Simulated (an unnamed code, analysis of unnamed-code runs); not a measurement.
# Cl_i (8-fold void) (−1) in a 54-atom cell of LiCl (Fm-3m)

Aim: the structure, spin and electronic states of Cl_i (8-fold void) in LiCl (Fm-3m) with charge −1. The model is a cell of 54 host atoms with 1 Cl put in.

Method: plane-wave PAW DFT, PBE; relaxation and single points of a defect supercell at fixed charge in a uniform background, in the unnamed code.

**1. Set-up**

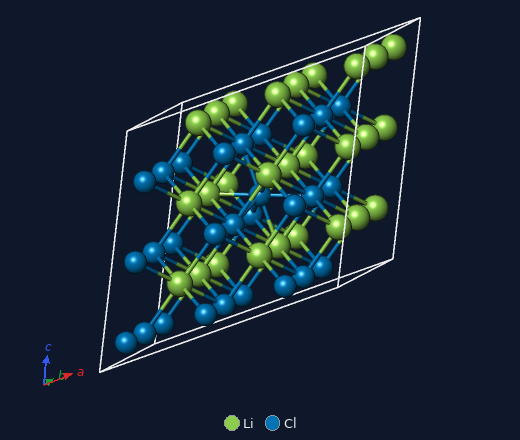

The cell as given, slightly off an axis (lithium green, chlorine blue). Bonds to atoms that aren't drawn are left out.

The cell holds 55 atoms: 27 Li and 28 Cl. Cell: a = 10.923 Å, b = 10.923 Å, c = 10.923 Å, α = 60.0°, β = 60.0°, γ = 60.0°. It derives from LiCl (space group Fm-3m). Nearest the centre at fractional (0.250, 0.917, 0.250): Cl55 at 0.00 Å, Li21 at 2.23 Å, Cl2 at 2.23 Å, Cl32 at 2.23 Å, Cl16 at 2.23 Å, Li19 at 2.23 Å, Li3 at 2.23 Å, Cl14 at 2.23 Å. The cell carries charge −1.

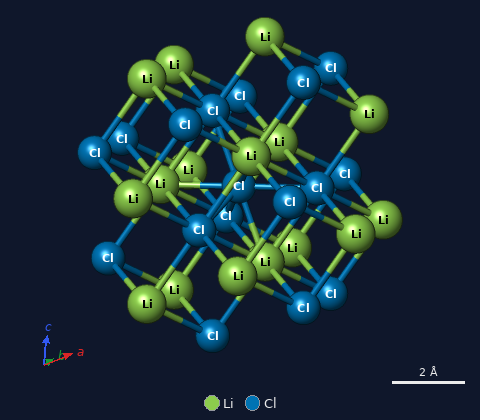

The atoms within 5 Å of the centre.

Structure file:

```xyz
55
Lattice="0.0000 7.7238 7.7238 7.7238 0.0000 7.7238 7.7238 7.7238 0.0000" Properties=species:S:1:pos:R:3 pbc="T T T"
Li    0.0000    0.0000    0.0000
Cl    2.5746    2.5746    2.5746
Li    2.5746    2.5746    0.0000
Cl    5.1492    5.1492    2.5746
Li    5.1492    5.1492    0.0000
Cl    7.7238    7.7238    2.5746
Li    2.5746    0.0000    2.5746
Cl    5.1492    2.5746    5.1492
Li    5.1492    2.5746    2.5746
Cl    7.7238    5.1492    5.1492
Li    7.7238    5.1492    2.5746
Cl   10.2984    7.7238    5.1492
Li    5.1492    0.0000    5.1492
Cl    7.7238    2.5746    7.7238
Li    7.7238    2.5746    5.1492
Cl   10.2984    5.1492    7.7238
Li   10.2984    5.1492    5.1492
Cl   12.8730    7.7238    7.7238
Li    0.0000    2.5746    2.5746
Cl    2.5746    5.1492    5.1492
Li    2.5746    5.1492    2.5746
Cl    5.1492    7.7238    5.1492
Li    5.1492    7.7238    2.5746
Cl    7.7238   10.2984    5.1492
Li    2.5746    2.5746    5.1492
Cl    5.1492    5.1492    7.7238
Li    5.1492    5.1492    5.1492
Cl    7.7238    7.7238    7.7238
Li    7.7238    7.7238    5.1492
Cl   10.2984   10.2984    7.7238
Li    5.1492    2.5746    7.7238
Cl    7.7238    5.1492   10.2984
Li    7.7238    5.1492    7.7238
Cl   10.2984    7.7238   10.2984
Li   10.2984    7.7238    7.7238
Cl   12.8730   10.2984   10.2984
Li    0.0000    5.1492    5.1492
Cl    2.5746    7.7238    7.7238
Li    2.5746    7.7238    5.1492
Cl    5.1492   10.2984    7.7238
Li    5.1492   10.2984    5.1492
Cl    7.7238   12.8730    7.7238
Li    2.5746    5.1492    7.7238
Cl    5.1492    7.7238   10.2984
Li    5.1492    7.7238    7.7238
Cl    7.7238   10.2984   10.2984
Li    7.7238   10.2984    7.7238
Cl   10.2984   12.8730   10.2984
Li    5.1492    5.1492   10.2984
Cl    7.7238    7.7238   12.8730
Li    7.7238    7.7238   10.2984
Cl   10.2984   10.2984   12.8730
Li   10.2984   10.2984   10.2984
Cl   12.8730   12.8730   12.8730
Cl    9.0111    3.8619    9.0111
```

Known beforehand: the electronic dielectric constant, 3.15, and the static one, 9.35, computed on the host (DFPT, PBEsol, on the LDA cell), and a cell off the functional's own equilibrium shifts the ionic part.

The cell's shortest repeat is 10.9 Å.

**2. Geometry, PBE**

Each atom starts 0.05 Å or so off its site in a random direction: a symmetric start keeps its symmetry, and would miss off-centre moves and Jahn–Teller distortions. Forces are taken at the zone centre alone. The cell holds 1 electron more than the neutral one, with a uniform background that keeps it neutral on the whole.

qm1.relax_smeared/input.yaml reads:

```yaml
crystal:
  lattice:
    - [0.0, 2.57460719, 2.57460719]
    - [2.57460719, 0.0, 2.57460719]
    - [2.57460719, 2.57460719, 0.0]
  atoms:
    - { symbol: Li, position: [0.0, 0.0, 0.0] }
    - { symbol: Cl, position: [0.5, 0.5, 0.5] }
  supercell: [3, 3, 3]
  defects: [{ interstitial: { symbol: Cl, position: [0.25, 0.916667, 0.25] } }]
total_charge: -1
basis:
  ecutwfc: 420
  xc_grid: 2
hamiltonian:
  xc: pbe
  pseudopotentials: { kind: paw, paw: { folder: soft_1 } }
kpoints:
  mp_grid: { grid: [1, 1, 1] }
scf:
  occupations: { method: fermi_dirac, width: 0.01 }
  max_iter: 80
output:
  forces: true
  charged_corrections: { epsilon: 3.15, static_epsilon: 9.35 }
relax:
  f_tol: 0.01
  max_steps: 80
  random_displacement: { amplitude: 0.05, seed: 5473 }
checkpoint:
  write: "../qm1.relax_smeared.run"
  compress: false
  write_wavefunctions: true
  write_every: 100000
```

Run with:

```
$ dft run input.yaml --threads 4 --pin off --max-ram 7536MiB --backend cpu --events-out ev --progress --plain --runs-dir out
```

Numbers of over 12 decimals in the logs are rounded to 6 here.

Output:

```text
[... repeated set-up lines and file paths are left out, and long positions are rounded to six places ...]
Engine: dft, aarch64-unknown-linux-gnu
Pseudopotentials: kind: paw
Pseudopotential: Li, paw, valence charge 3, recommended cutoff 420 eV (normal), soft_1/Li.paw
Pseudopotential: Cl, paw, valence charge 7, recommended cutoff 420 eV (normal), soft_1/Cl.paw
Functional definition: PBE
  parameter kappa = 0.804
  parameter beta = 0.066725
  exchange = pbe_x(kappa = kappa, mu = beta*pi^2/3)
  correlation = pbe_c(beta = beta)
Crystal: 55 atoms, lattice volume = 921.567 Å³
Basis set: ecut = 420 eV, 18053 PW (Γ), exchange–correlation on 150×150×150 points (8 copies of the dense FFT grid, shifted against one another)
Bands: 194, of which v1, the nominal top of the filled ones, is band 139 counted from 1 (138 counted from 0)
Symmetry: 1 space group operations
k-points: 1
Non-local potential: Li, projectors of the file, l = 0: 3, l = 1: 2, l = 2: 1
Non-local potential: Cl, projectors of the file, l = 0: 2, l = 1: 2, l = 2: 1
PAW form: soft (Blöchl's): semilocal exchange-correlation on the pseudo side does not see the compensation charge
PAW one-centre angular grid: Li, 110 points (default); XC on 96 Gauss nodes
PAW one-centre angular grid: Cl, 110 points (default); XC on 64 Gauss nodes
Initial density: superposition of atomic densities (chi_scale 0.1, normalization cell, long waves kept (reshape's long-wave potential 0.16 eV rms))
Initial wavefunctions: pseudopotential atomic-orbital guess
Functional: x = pbe(κ = 0.804, μ = 0.219515), c = pbe(β = 0.066725)
SCF iter   1: F=—  HF=-35835.503730 eV  |F-HF|=—  |Δ(HF+E_count)|=         —  Δρ=2.91e-2  dr2=5.99e0  ethr=3.10e-3  ⟨swp⟩=6.0  Hψ=851  notcnv=0  defer=34
preconditioner: auto → Resta (q_TF=auto, 2.234 Å⁻¹)  ε∞=3.0  [insulator: Δε(μ)=2.668 eV  Ē_g=12.817 eV  σ=0.010 eV  W_gap=1.00  n_scr=168 (ndim 8)  ℏωp=18.3 eV  f_vac=0.000  D(μ)=0.00/eV (n_scr^D=0)  ε∞_Penn≈3.0]
SCF iter   2: F=—  HF=-35835.483572 eV  |F-HF|=—  |Δ(HF+E_count)|=   2.02e-2  Δρ=1.61e-2  dr2=1.91e0  ethr=2.15e-3  ⟨swp⟩=2.0  Hψ=233  notcnv=0  defer=46
SCF iter   3: F=—  HF=-35835.474926 eV  |F-HF|=—  |Δ(HF+E_count)|=   8.65e-3  Δρ=2.16e-3  dr2=4.82e-2  ethr=6.86e-4  ⟨swp⟩=3.0  Hψ=242  notcnv=0  defer=46
SCF iter   4: F=—  HF=-35835.497869 eV  |F-HF|=—  |Δ(HF+E_count)|=   2.29e-2  Δρ=6.81e-4  dr2=4.18e-3  ethr=1.73e-5  ⟨swp⟩=5.0  Hψ=365  notcnv=0  defer=46
SCF iter   5: F=—  HF=-35835.502957 eV  |F-HF|=—  |Δ(HF+E_count)|=   5.09e-3  Δρ=1.65e-4  dr2=3.46e-4  ethr=1.50e-6  ⟨swp⟩=2.0  Hψ=269  notcnv=0  defer=46
SCF iter   6: F=—  HF=-35835.502895 eV  |F-HF|=—  |Δ(HF+E_count)|=   6.26e-5  Δρ=3.93e-5  dr2=1.57e-5  ethr=1.24e-7  ⟨swp⟩=3.0  Hψ=263  notcnv=0  defer=46
SCF iter   7: F=-35835.502910 eV  HF=-35835.502908 eV  |F-HF|=1.15e-6  |Δ(HF+E_count)|=   1.38e-5  Δρ=9.75e-6  dr2=9.83e-7  ethr=8.99e-10  ⟨swp⟩=6.0  Hψ=651  notcnv=0
SCF 1 converged in 7 iterations: F = -35835.502910 eV  dr2 = 9.83e-7
  greatest PAW one-centre occupation: 1.000 electrons in one spin orbital (limit 2), on the Li atom at site 18 (counted from 0), in its partial waves of l = 0
relax step   1: F+E_penalty+E_count = -35835.50290961 eV  Δ(F+E_penalty+E_count) = +0.000e0 eV  max|allowed force component| = 4.716e0 eV/Å  Δτ_max = 0.0000 Å  (7 SCF iters, dr2 threshold 2.50e-6 eV, accepted)
[... the SCF cycles and remarks between the steps are left out from here to the last step ...]
relax step   2: F+E_penalty+E_count = -35839.95183966 eV  Δ(F+E_penalty+E_count) = -4.449e0 eV  max|allowed force component| = 2.722e0 eV/Å  Δτ_max = 0.1950 Å  (5 SCF iters, dr2 threshold 1.00e-4 eV, accepted)
relax step   3: F+E_penalty+E_count = -35842.42295183 eV  Δ(F+E_penalty+E_count) = -2.471e0 eV  max|allowed force component| = 1.270e0 eV/Å  Δτ_max = 0.1987 Å  (4 SCF iters, dr2 threshold 1.00e-4 eV, accepted)
relax step   4: F+E_penalty+E_count = -35843.42196371 eV  Δ(F+E_penalty+E_count) = -9.990e-1 eV  max|allowed force component| = 2.969e-1 eV/Å  Δτ_max = 0.2000 Å  (5 SCF iters, dr2 threshold 1.00e-4 eV, accepted)
relax step   5: F+E_penalty+E_count = -35843.49617002 eV  Δ(F+E_penalty+E_count) = -7.421e-2 eV  max|allowed force component| = 7.284e-3 eV/Å  Δτ_max = 0.0702 Å  (5 SCF iters, dr2 threshold 5.51e-6 eV, accepted)
iter 1 solved again at ethr=8.32e-10 eV; its pass at ethr=3.10e-3 eV (dr2=2.31e-6 eV) is discarded
SCF iter   1: F=—  HF=-35843.496229 eV  |F-HF|=—  |Δ(HF+E_count)|=         —  Δρ=1.69e-5  dr2=2.31e-6  ethr=8.32e-10  ⟨swp⟩=1.0  Hψ=542  notcnv=0  defer=46
SCF iter   2: F=—  HF=-35843.496170 eV  |F-HF|=—  |Δ(HF+E_count)|=   5.91e-5  Δρ=9.39e-6  dr2=7.20e-7  ethr=8.32e-10  ⟨swp⟩=2.0  Hψ=287  notcnv=0  defer=46
SCF iter   3: F=-35843.496171 eV  HF=-35843.496171 eV  |F-HF|=3.22e-8  |Δ(HF+E_count)|=   8.87e-7  Δρ=1.93e-6  dr2=4.97e-8  ethr=3.60e-11  ⟨swp⟩=3.0  Hψ=708  notcnv=0
SCF 6 converged in 3 iterations: F = -35843.496171 eV  dr2 = 4.97e-8
relax step   6: F+E_penalty+E_count = -35843.49617069 eV  Δ(F+E_penalty+E_count) = -6.714e-7 eV  max|allowed force component| = 7.323e-3 eV/Å  Δτ_max = 0.0000 Å  (3 SCF iters, accepted)
NSCF: frozen V_eff on 1 k-points
the band table was solved once a step of the walk had ended and its energy, with any forces and stress, was formed, with the checks that follow a solve (1154 applications of the Hamiltonian). They found nothing against the state; [...]
SCF converged after 3 iterations
Free energy (F): -35843.496171 eV
Harris-Foulkes:  -35843.496171 eV  (|F-HF|=3.22e-8)
Internal energy: -35843.496171 eV  (E = F + TS)
E sigma→0 (E₀):  -35843.496171 eV
Fermi energy:    5.581544 eV
--- Per-component energies (eV) ---
  E_band       = -2764.068570
  E_kinetic    = 4778.578492
  E_local      = -9120.355757  (includes V_loc(G=0)·N_el)
  E_nonlocal   = 345.492519
  E_hartree    = 2709.759860
  E_xc         = -3291.913532
  E_vxc        = -3627.926369  (∫ρ·V_xc dr)
  E_paw        = -19110.567706  (= ΣΔE_a)
  E_vpaw       = -559.383949  (= ΣTr[D̂ρ^β])
  E_aug_tail   = 0.009672  (compensation charges beyond the density's cutoff)
  E_ewald      = -12154.499718
  E_smearing   = -0.000000  (= −TS)
  E_closure    = -0.000000  (closes the sum)
  E_deformation_potential = -11.468937  (in the stress; not in F)
  Σ components = -35843.496171   (vs F -35843.496171, Δ=0.00e0)
--- Forces (eV/Å), atoms counted from 1 ---
  atom   1  Li    -0.00220928    -0.00253276    -0.00245752
  atom   2  Cl     0.00620810     0.00075737     0.00372001
  atom   3  Li    -0.00381369    -0.00009035     0.00036067
  [... 10 atoms left out ...]
  atom  14  Cl     0.00010479     0.00113751    -0.00732288
  [... 1 atom left out ...]
  atom  16  Cl     0.00009791     0.00351016    -0.00435094
  [... 2 atoms left out ...]
  atom  19  Li    -0.00104207     0.00098851    -0.00034679
  [... 1 atom left out ...]
  atom  21  Li    -0.00117887    -0.00250372     0.00057147
  [... 3 atoms left out ...]
  atom  25  Li    -0.00120147    -0.00550441     0.00248983
  [... 6 atoms left out ...]
  atom  32  Cl     0.00277061     0.00324491     0.00003913
  atom  33  Li     0.00153692    -0.00030962    -0.00122946
  [... 21 atoms left out ...]
  atom  55  Cl    -0.00410400     0.00211893     0.00150319
  max |Σ_I F_I| component: 3.30e-5 eV/Å
--- Charged-cell corrections in eV (Makov–Payne, q = -1.000 e, ε = 9.350) ---
  F (periodic)     = -35843.496171  (uncorrected; the corrections below are reported, never added to it)
  E_corr1          = +0.228546  (monopole, q²α_M/2εL)
  F Makov-Payne    = -35843.267624  (F + E_corr1; no measured alignment; for a localised charge, not one spread in a band: unchecked)
  no potential alignment in this run, which stands beside a crystal: run the host's input off dft write-host-input, and read the two finished runs by dft place-levels (neither reads a slab, a wire or a sheet, whose cell leaves a vacuum)
--- Band table (eV) ---
  k-point 0: bands = ["-42.0530", "-42.0200", "-42.0195", "-42.0193", [... 186 left out ...] "12.0696", "12.1353", "12.1364", "12.1437"]
--- Relaxed structure (6 steps of the walk, 6 accepted, 0 SCFs on fresh bases) ---
  F+E_penalty+E_count = -35843.49617069 eV   max|allowed force component| = 7.323e-3 eV/Å
  atoms:
    - { symbol: Li, position: [-0.001936, -0.003597, -0.001837] }
    - { symbol: Cl, position: [0.144172, 0.235295, 0.141682] }
    - { symbol: Li, position: [-0.008777, 0.003258, 0.337777] }
    [... 10 atoms left out ...]
    - { symbol: Cl, position: [0.144873, 0.810082, 0.143183] }
    [... 1 atom left out ...]
    - { symbol: Cl, position: [0.142637, 0.812757, 0.569023] }
    [... 2 atoms left out ...]
    - { symbol: Li, position: [0.333405, 0.005176, -0.007099] }
    [... 1 atom left out ...]
    - { symbol: Li, position: [0.335765, 0.000678, 0.338134] }
    [... 3 atoms left out ...]
    - { symbol: Li, position: [0.329911, 0.341321, -0.002077] }
    [... 6 atoms left out ...]
    - { symbol: Cl, position: [0.567762, 0.809953, 0.144738] }
    - { symbol: Li, position: [0.338131, 0.659113, 0.332541] }
    [... 21 atoms left out ...]
    - { symbol: Cl, position: [0.248988, 0.916850, 0.250863] }
```

Elapsed: 36 s, on 4 threads of Arm Neoverse N1, shared host; peak memory 0.92 GiB.

Step by step:

```tsv
step	energy less that of the first step (eV)	largest force component (eV/Å)
1	0.0000	4.7162
2	-4.4489	2.7223
3	-6.9200	1.2698
4	-7.9191	0.2969
5	-7.9933	0.0073
6	-7.9933	0.0073
```

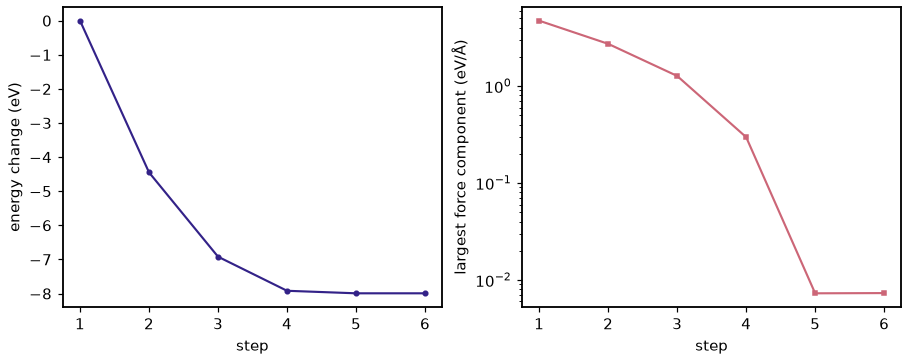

Energy and largest force along the relaxation.

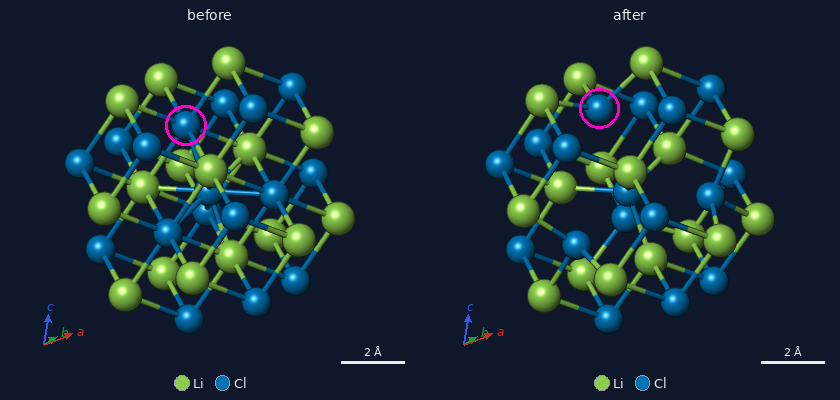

Before and after: the atoms that start within 5 Å of the centre. Cl16, which moves most, is ringed if it is among them.

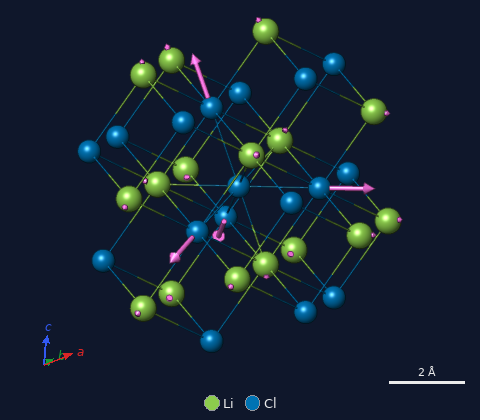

Displacements in the relaxation from the typed sites near the centre, exaggerated, the mean shift taken out; the longest in the cell stands for 0.62 Å.

The atoms that moved most (Å, from the sites as typed, ahead of the random displacement, the mean shift of all atoms taken out):

```tsv
atom	dx	dy	dz	length
Cl16	0.373	0.349	-0.347	0.618
Cl14	-0.362	-0.348	-0.350	0.612
Cl2	0.336	-0.365	0.354	0.609
Cl32	-0.351	0.356	0.340	0.605
Li5	0.049	0.050	-0.049	0.086
Li3	0.058	-0.032	-0.045	0.080
Li7	0.047	-0.043	0.044	0.078
Li51	-0.048	0.038	0.047	0.077
```

The largest force component ends at 0.0073 eV/Å, within the tolerance of 0.01 eV/Å. The energy fell by 7.99 eV, counted from the randomly displaced start.

Neighbours of Cl55 at the end:

```tsv
atom	distance (Å)
Li3	2.299
Li33	2.299
Li21	2.300
Li19	2.301
Cl16	2.838
Cl2	2.840
Cl14	2.841
Cl32	2.843
```

(Continued in part 2 of 2.)

[Logs are printed without paths, hosts, clocks, repeated set-up lines and the standing remarks that a program may print on its own settings, such as how far it seeks lower states.]

[Hosts, paths, dates, database ids (printed as entryN), source tags and the programs' standing remarks are cut or masked in the printed files.]

[A defect's name tells the site on which it was built; relaxed atoms can leave that site.]

[For some hosts the program warned that the k-mesh of the response run may be too coarse for force constants and the static dielectric constant; such warnings are not shown here.]
